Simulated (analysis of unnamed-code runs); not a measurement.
# Gap states of V_Pt in a monolayer of PtS₂

A Pt vacancy (V_Pt) in a single layer of PtS₂, cut from the P3̄m1 crystal, in a cell of 48 atoms before the defect (LDA). Dots mark filled levels, two electrons each. Some lines hold two levels or more.

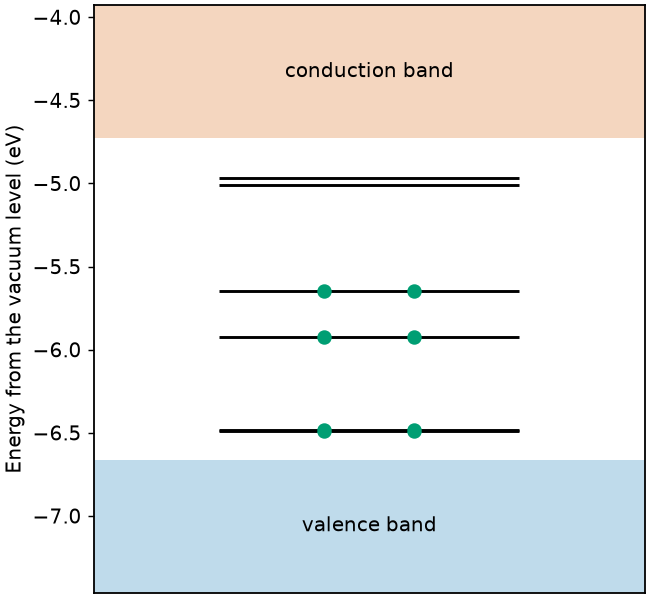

The host's gap runs from 6.66 to 4.73 eV below the vacuum, so it is 1.93 eV wide. Gaps by LDA fall short of measured ones as a rule, and spin–orbit coupling, left out here, shifts the band edges too. More than 0.15 eV from its edges the defect has four filled levels, 0.17 eV, 0.18 eV, 0.74 eV and 1.01 eV above the valence edge, and two empty ones, 1.65 eV and 1.69 eV above the valence edge. The neutral defect costs 4.28 eV under Pt-rich and 3.11 eV under S-rich conditions. Four more levels (two filled and two empty) lie closer to the band edges and are left out, since in such a cell they can't be told from the host's. The layer was cut from the bulk crystal; whether it can stand alone isn't tested. These are one-particle levels of the neutral defect at the zone centre; they show where charge could go, not at which Fermi level the charge changes.

Values given without a source come from calculations.

Measured cost of this study's runs, whether or not they are used above (cutoff 420 eV), all on 4 threads of Arm Neoverse V1, shared host:

| run | level | formula | atoms | k-mesh | wall time |
| --- | --- | --- | --- | --- | --- |
| cell relaxation | LDA | PtS2 | 3 | 11×11×1 | 8 s |
| SCF | LDA | PtS2 | 48 | 1×1×1 | 16 s |
| relaxation of atoms | LDA | PtS2 | 48 | 1×1×1 | 73 s |
| SCF and bands | LDA | PtS2 | 3 | 4×4×1 | 4.4 s |
| relaxation of atoms | LDA | Pt15S32 | 47 | 1×1×1 | 4.3 min |
| relaxation of atoms | LDA, spin-polarised | Pt15S32 | 47 | 1×1×1 | 8.3 min |
| SCF and DOS | LDA | Pt15S32 | 47 | 1×1×1 | 1.9 min |
| SCF | LDA, spin-polarised | Pt15S32 | 47 | 1×1×1 | 4.1 min |
